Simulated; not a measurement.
Single-point calculation, with input and output: C₁₀H₂₃GeN

C₁₀H₂₃GeN (GeEt3(pyrrolidide)), computed with RKS PBE-D4/def2-TZVP.

The geometry comes from this level: PBE-D4/def2-SVP. Figures and captions count atoms from 1; the log counts them from 0 in places.

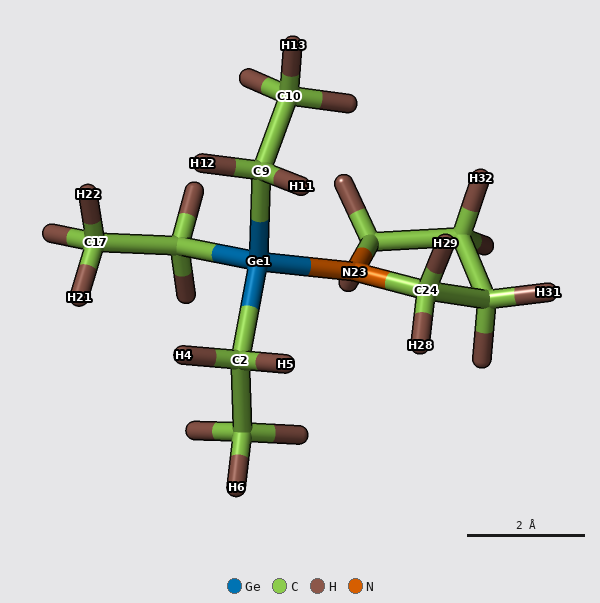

The structure as given in the input (stick view, seen at a tilt; atoms are numbered from 1 in the order of the input). Sticks mark near contacts. Bond lengths as drawn: C–C 1.53 to 1.54 Å, C–Ge 1.98 to 1.99 Å, C–H 1.11 to 1.12 Å, C–N 1.46 to 1.47 Å and Ge–N 1.86 Å.

**Input**
```yaml
crystal:
  periodic: [false, false, false]
  atoms:
    - {symbol: Ge, position_ang: [0.467223, 0.568030, 0.371572]}
    - {symbol: C, position_ang: [0.499064, 0.493937, 2.349024]}
    - {symbol: C, position_ang: [-0.906372, 0.441500, 2.954937]}
    - {symbol: H, position_ang: [1.068482, 1.372918, 2.720601]}
    - {symbol: H, position_ang: [1.092807, -0.398427, 2.642455]}
    - {symbol: H, position_ang: [-0.885786, 0.333965, 4.060084]}
    - {symbol: H, position_ang: [-1.483727, 1.362083, 2.726711]}
    - {symbol: H, position_ang: [-1.487327, -0.409615, 2.542635]}
    - {symbol: C, position_ang: [2.309697, 0.519850, -0.367815]}
    - {symbol: C, position_ang: [2.322801, 0.340150, -1.889142]}
    - {symbol: H, position_ang: [2.849689, -0.312846, 0.132507]}
    - {symbol: H, position_ang: [2.836169, 1.451501, -0.066260]}
    - {symbol: H, position_ang: [3.353125, 0.273701, -2.298682]}
    - {symbol: H, position_ang: [1.787023, -0.585387, -2.187919]}
    - {symbol: H, position_ang: [1.821147, 1.184731, -2.407383]}
    - {symbol: C, position_ang: [-0.511757, 2.158577, -0.276548]}
    - {symbol: C, position_ang: [0.094745, 3.479095, 0.209971]}
    - {symbol: H, position_ang: [-1.567170, 2.058317, 0.054824]}
    - {symbol: H, position_ang: [-0.534070, 2.120077, -1.386495]}
    - {symbol: H, position_ang: [-0.466714, 4.360423, -0.165774]}
    - {symbol: H, position_ang: [0.100143, 3.546356, 1.318350]}
    - {symbol: H, position_ang: [1.146634, 3.598046, -0.125545]}
    - {symbol: N, position_ang: [-0.489363, -0.912874, -0.215316]}
    - {symbol: C, position_ang: [-0.131259, -2.275983, 0.166592]}
    - {symbol: C, position_ang: [-1.253797, -3.129013, -0.440430]}
    - {symbol: C, position_ang: [-1.540346, -2.388046, -1.753517]}
    - {symbol: C, position_ang: [-1.414387, -0.905579, -1.352558]}
    - {symbol: H, position_ang: [-0.068454, -2.391675, 1.272684]}
    - {symbol: H, position_ang: [0.860794, -2.607542, -0.242631]}
    - {symbol: H, position_ang: [-2.147203, -3.099953, 0.219433]}
    - {symbol: H, position_ang: [-0.967983, -4.190582, -0.582148]}
    - {symbol: H, position_ang: [-0.762137, -2.645234, -2.503989]}
    - {symbol: H, position_ang: [-2.525881, -2.631877, -2.198134]}
    - {symbol: H, position_ang: [-1.051686, -0.290959, -2.210120]}
    - {symbol: H, position_ang: [-2.414145, -0.487664, -1.071980]}
basis:
  gaussian: {orbitals: def2-TZVP, initial_orbitals: start.molden}
hamiltonian: {xc: pbe, dispersion: d4}
scf: {omitted_lower_state_checks: [starts]}
output: {forces: true, orbitals: {seedname: orbitals}}
```

Run on 4 threads of Intel Xeon @ 2.90GHz, 31 GiB of memory available, shared host.

Command:
```bash
dft run in.yaml --threads 4 --pin off --events-out ev --progress --plain --max-ram 6963MiB
```

**Log**
```
Functional definition: PBE
  name "PBE"
  cite "Perdew, Burke & Ernzerhof, Phys. Rev. Lett. 77, 3865 (1996) doi:10.1103/PhysRevLett.77.3865"
  parent pbe
  parameter kappa = 0.804
  parameter beta = 0.06672455060314922
  exchange = pbe_x(kappa = kappa, mu = beta*pi^2/3)
  correlation = pbe_c(beta = beta)
these checks for a lower state are left out or cut short: starts
3325 factors; their error is unknown
mean field evaluation 1: about -68732.9649 eV, gradient 1.6e1 eV
mean field evaluation 2: about -68733.2300 eV, gradient 2.6e-1 eV
mean field evaluation 4: about -68733.1036 eV, gradient 1.6e-3 eV
mean field -68733.10359794 eV, -2525.8949682533 hartree, gradient 1.4e-5 eV, S^2 0.000000; 0 other end points of the search recorded, 0 dependent functions left out
the calculation of the forces begins
reference -68733.10367275 eV, -2525.8949710025 hartree; 61, 61 occupied and 466, 466 virtual orbitals, 3325 factors
Total energy: -68734.11532978 eV, -2525.9321487126 hartree
Atom 0 at     0.467223     0.568030     0.371572 Å, force    -0.015076    -0.004956    -0.028716 eV/Å
Atom 1 at     0.499064     0.493937     2.349024 Å, force     0.256697    -0.018461     0.194760 eV/Å
Atom 2 at    -0.906372     0.441500     2.954937 Å, force    -0.253682    -0.002308     0.091902 eV/Å
Atom 3 at     1.068482     1.372918     2.720601 Å, force    -0.160995    -0.222740    -0.090502 eV/Å
Atom 4 at     1.092807    -0.398427     2.642455 Å, force    -0.166012     0.227409    -0.066550 eV/Å
Atom 5 at    -0.885786     0.333965     4.060084 Å, force     0.011109     0.025944    -0.286480 eV/Å
Atom 6 at    -1.483727     1.362083     2.726711 Å, force     0.161211    -0.232962     0.059960 eV/Å
Atom 7 at    -1.487327    -0.409615     2.542635 Å, force     0.159024     0.215839     0.113839 eV/Å
Atom 8 at     2.309697     0.519850    -0.367815 Å, force     0.284746     0.009509     0.157401 eV/Å
Atom 9 at     2.322801     0.340150    -1.889142 Å, force    -0.013830    -0.029200    -0.272680 eV/Å
Atom 10 at     2.849689    -0.312846     0.132507 Å, force    -0.136148     0.213456    -0.145038 eV/Å
Atom 11 at     2.836169     1.451501    -0.066260 Å, force    -0.137122    -0.243226    -0.094313 eV/Å
Atom 12 at     3.353125     0.273701    -2.298682 Å, force    -0.259847     0.016647     0.122550 eV/Å
Atom 13 at     1.787023    -0.585387    -2.187919 Å, force     0.145963     0.241576     0.087168 eV/Å
Atom 14 at     1.821147     1.184731    -2.407383 Å, force     0.135105    -0.215791     0.148197 eV/Å
Atom 15 at    -0.511757     2.158577    -0.276548 Å, force    -0.269577     0.014595    -0.192392 eV/Å
Atom 16 at     0.094745     3.479095     0.209971 Å, force     0.119524     0.231369     0.096831 eV/Å
Atom 17 at    -1.567170     2.058317     0.054824 Å, force     0.278230     0.046231    -0.081968 eV/Å
Atom 18 at    -0.534070     2.120077    -1.386495 Å, force     0.011401     0.026271     0.291236 eV/Å
Atom 19 at    -0.466714     4.360423    -0.165774 Å, force     0.133646    -0.242446     0.088138 eV/Å
Atom 20 at     0.100143     3.546356     1.318350 Å, force    -0.009032    -0.028587    -0.291112 eV/Å
Atom 21 at     1.146634     3.598046    -0.125545 Å, force    -0.278265    -0.042355     0.080105 eV/Å
Atom 22 at    -0.489363    -0.912874    -0.215316 Å, force    -0.023066     0.005716     0.046654 eV/Å
Atom 23 at    -0.131259    -2.275983     0.166592 Å, force     0.175123    -0.148951     0.123637 eV/Å
Atom 24 at    -1.253797    -3.129013    -0.440430 Å, force    -0.104951    -0.190132     0.102833 eV/Å
Atom 25 at    -1.540346    -2.388046    -1.753517 Å, force    -0.049725    -0.093745    -0.241437 eV/Å
Atom 26 at    -1.414387    -0.905579    -1.352558 Å, force    -0.151745     0.155478    -0.194651 eV/Å
Atom 27 at    -0.068454    -2.391675     1.272684 Å, force    -0.037651     0.055429    -0.281732 eV/Å
Atom 28 at     0.860794    -2.607542    -0.242631 Å, force    -0.242976     0.088770     0.078415 eV/Å
Atom 29 at    -2.147203    -3.099953     0.219433 Å, force     0.231238     0.000948    -0.166456 eV/Å
Atom 30 at    -0.967983    -4.190582    -0.582148 Å, force    -0.057139     0.292430     0.024720 eV/Å
Atom 31 at    -0.762137    -2.645234    -2.503989 Å, force    -0.194339     0.072098     0.195898 eV/Å
Atom 32 at    -2.525881    -2.631877    -2.198134 Å, force     0.253808     0.075917     0.136793 eV/Å
Atom 33 at    -1.051686    -0.290959    -2.210120 Å, force    -0.066547    -0.173883     0.238607 eV/Å
Atom 34 at    -2.414145    -0.487664    -1.071980 Å, force     0.270900    -0.125890    -0.045616 eV/Å
Dipole moment:     0.020932     0.014087    -0.019740 e Å
Checks for a lower state left out: starts
```

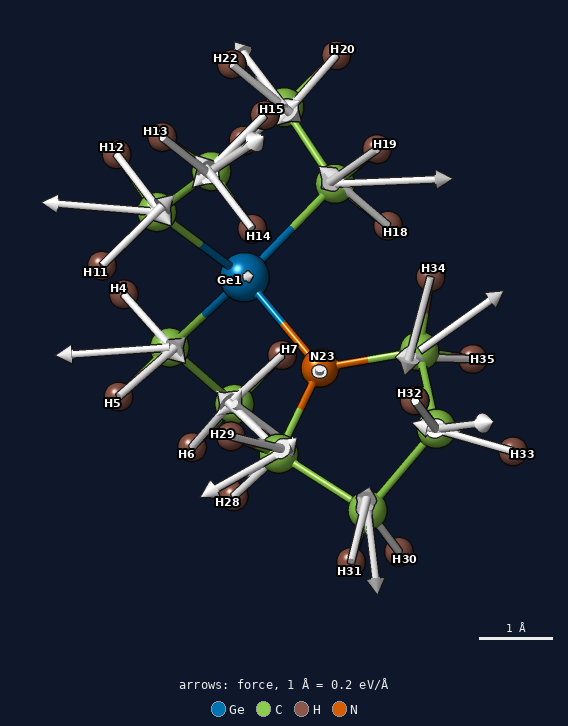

Forces on the atoms as white arrows (ball-and-stick view, seen at an oblique angle; atoms are numbered from 1 in the order of the input). The largest act on C16 (0.33 eV/Å); C9 (0.33 eV/Å); C2 (0.32 eV/Å); H31, H33, H34, H35 (0.30 eV/Å), among others. The geometry is not a stationary point of this energy.

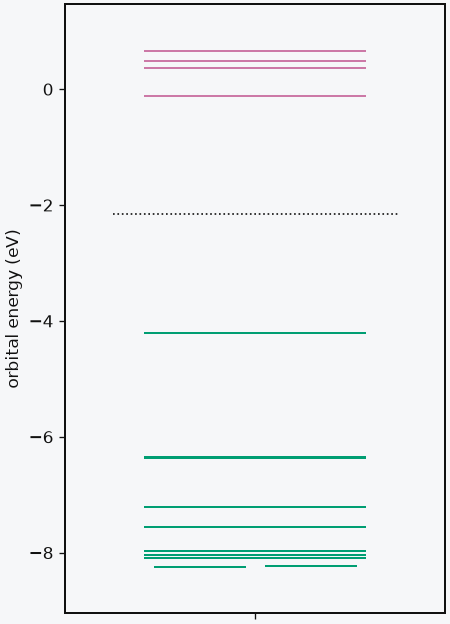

Orbital energies near the frontier; the dotted line parts filled from empty levels, and levels within 0.02 eV of each other stand side by side. Highest filled −4.21 eV, lowest empty −0.11 eV, 4.10 eV apart.

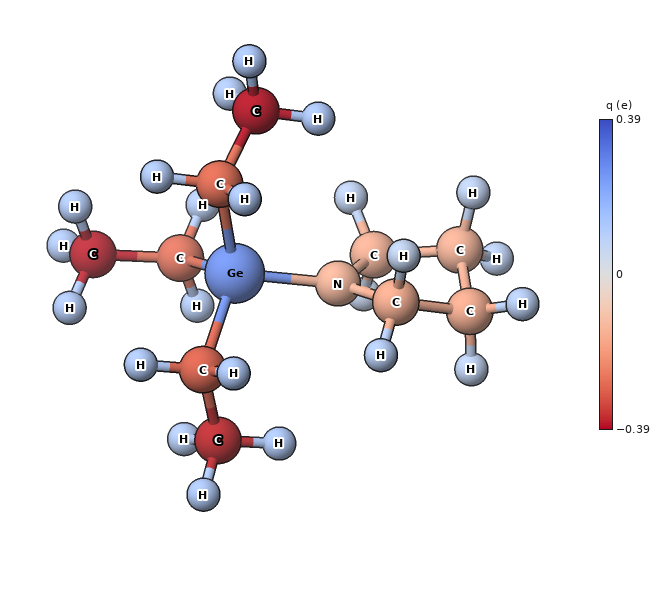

Mulliken charges, as the colour of each atom (ball-and-stick view, seen on its broad side; Mulliken charges depend strongly on the basis). By element: Ge +0.25, C −0.37 to −0.15, H +0.07 to +0.12 and N −0.14 e.

**Key numbers**

```tsv
quantity	value
outcome	converged
total energy	−68734.1153 eV
mean-field energy	−68733.1037 eV
dispersion energy	−1.0117 eV
SCF solution under orbital rotations	stable
HOMO	−4.21 eV
LUMO	−0.11 eV
largest force (length of the vector)	0.332 eV/Å
dipole moment	0.15 D
wall time	15 s (CPU time 54 s)
peak memory	1.7 GiB
```
